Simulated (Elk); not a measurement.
```
Os Si
1.0
     2.93779    0.00000    0.00000
     0.00000    2.93779    0.00000
     0.00000    0.00000    2.93779
Os Si
1 1
Direct
  0.00000 0.00000 0.00000
  0.50000 0.50000 0.50000
```

Space group Pm-3m; a structure from a database of computed crystals, not necessarily the ambient phase.

Theory: Elk, Elk Kohn-Sham DFT of a periodic cell, PBE, APW+lo with extra local orbitals.

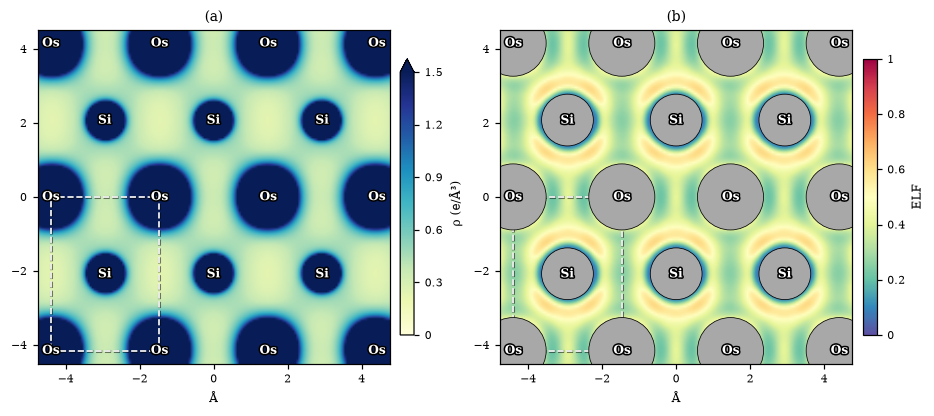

SiOs. (a) electron density; (b) electron localisation function on the (101) plane of the conventional cell. Grey discs cover the atomic cores in the ELF map.

The calculation treats all electrons.

### Describe what can be read from this map.

Atoms in the plane: Os and Si.
Si–Os (2.54 Å): ρ at the midpoint is about 0.49 e/Å³; the ELF peaks at about 0.60 in the valence shell of Si, 1.0 Å from its nucleus, and is about 0.50 at the midpoint.
Between the atoms the lowest density in this plane is 0.24 e/Å³.

Timing: the PBE single point behind this (2 atoms in its input) took 15 s of wall time on 4 threads of Intel Xeon Gold 6455B (Sapphire Rapids). The command was `OMP_NUM_THREADS=4 elk`. The host was shared with other jobs, which can slow a run.
